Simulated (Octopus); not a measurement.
System: GaP, space group F-43m (No. 216).

Structure:
```xyz
2
Lattice="0.0000 2.7252 2.7252 2.7252 0.0000 2.7252 2.7252 2.7252 0.0000" Properties=species:S:1:pos:R:3 pbc="T T T"
Ga    0.0000    0.0000    0.0000
P     4.0879    4.0879    4.0879
```

Method: DFT on a real-space grid with pseudopotentials, no spin polarisation; energies at scaled volumes of the given cell, shape and fractions fixed, counted from the fit's minimum, third-order Birch-Murnaghan fit (Octopus 16.4). Level: TASK.

k mesh 5×5×5; occupations fixed; potentials sg15; program settings grid points 25,25,25.

Describe the result: the energy against volume. The volume takes the values 19.03, 19.43, 19.84, 20.24, 20.65, 21.05, 21.45 Å³/atom.

A third-order Birch–Murnaghan fit gives V0 = 19.80 Å³/atom, B0 = 98.1 GPa. The energy is 10.24 meV/atom at volume 19.03 Å³/atom and 34.02 meV/atom at 21.45 Å³/atom; the lowest computed point is at volume 19.84 Å³/atom (−0.14 meV/atom), and no other minimum shows.

```json
{"volume (Å³/atom)": "19.03", "energy (meV/atom)": "10.24"}
{"volume (Å³/atom)": "19.43", "energy (meV/atom)": "2.42"}
{"volume (Å³/atom)": "19.84", "energy (meV/atom)": "-0.14"}
{"volume (Å³/atom)": "20.24", "energy (meV/atom)": "2.73"}
{"volume (Å³/atom)": "20.65", "energy (meV/atom)": "10.01"}
{"volume (Å³/atom)": "21.05", "energy (meV/atom)": "20.44"}
{"volume (Å³/atom)": "21.45", "energy (meV/atom)": "34.02"}
```

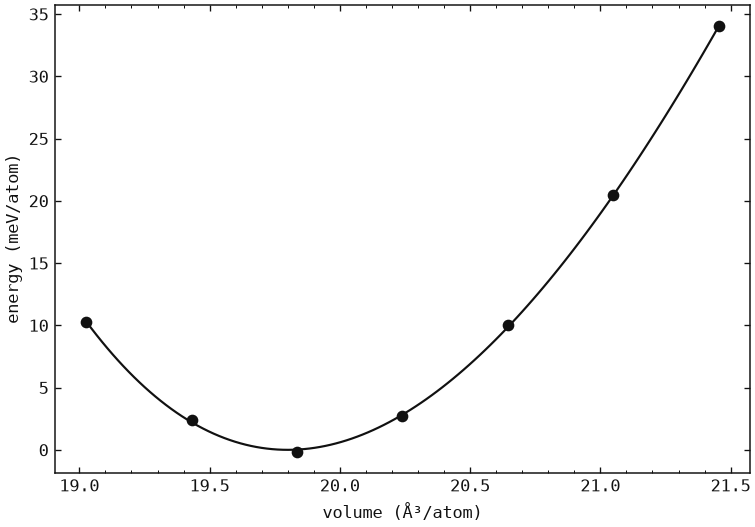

Note: potential made for other functional.

Run times: 8 timed runs behind this (TASK equation of state; inputs of 2 atoms) took 4.4 to 36 min of wall time each (median 5.4 min), on one thread of Intel Xeon 6975P-C (Granite Rapids). The hosts were shared, so the times are rough.
